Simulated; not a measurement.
# LuVO₄: conductivity and thermopower by direction

LuVO₄ in the tetragonal space group I4₁/amd, a = 7.023 Å and c = 6.231 Å. The plot compares the c axis with directions perpendicular to it, at 300 K. Bands from the unnamed code (PBEsol and spin–orbit coupling, 8 × 8 × 8 k-points) were interpolated to a fine mesh. The Boltzmann equation is solved for rigid bands with a constant relaxation time τ. The run uses the measured cell.

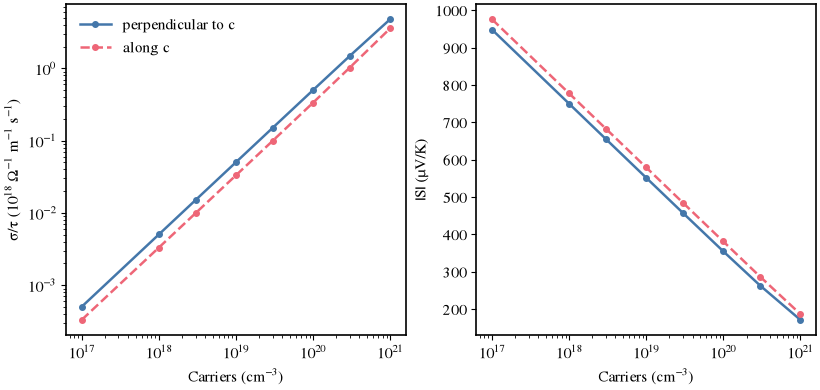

At 10²⁰ holes per cm³ σ/τ is 1.5 times as large perpendicular to c as along it, while |S| differs by 26 µV/K (355 perpendicular to c, 381 along it). The ratio is that of σ/τ; a relaxation time that depends on direction would change it.

Unless a measurement is named, the values are calculated.

Wall times in the study that this comes from, which may hold more runs than are used here (unnamed code, LuVO4, 12 atoms, cutoff 420 eV), all on 4 threads of Intel Xeon at 2.50GHz (Skylake/Cascade Lake), shared host:

| run | level | k-mesh | dense mesh | wall time |
| --- | --- | --- | --- | --- |
| SCF | PBEsol | 4×4×4 | – | 7.3 s |
| relaxation of atoms | PBEsol | 6×6×6 | – | 76 s |
| SCF | PBEsol, spin-orbit | 6×6×6 | – | 1.9 min |
| SCF, dense-mesh levels and bands, from a saved state | PBEsol, spin-orbit | 6×6×6 | 8×8×8 | 6.9 min |
| SCF and states at listed k-points, from a saved state | PBEsol, spin-orbit | 6×6×6 | – | 7.8 min |

Each time is that of one step. Some steps read the files of earlier runs, which need not all be listed here.
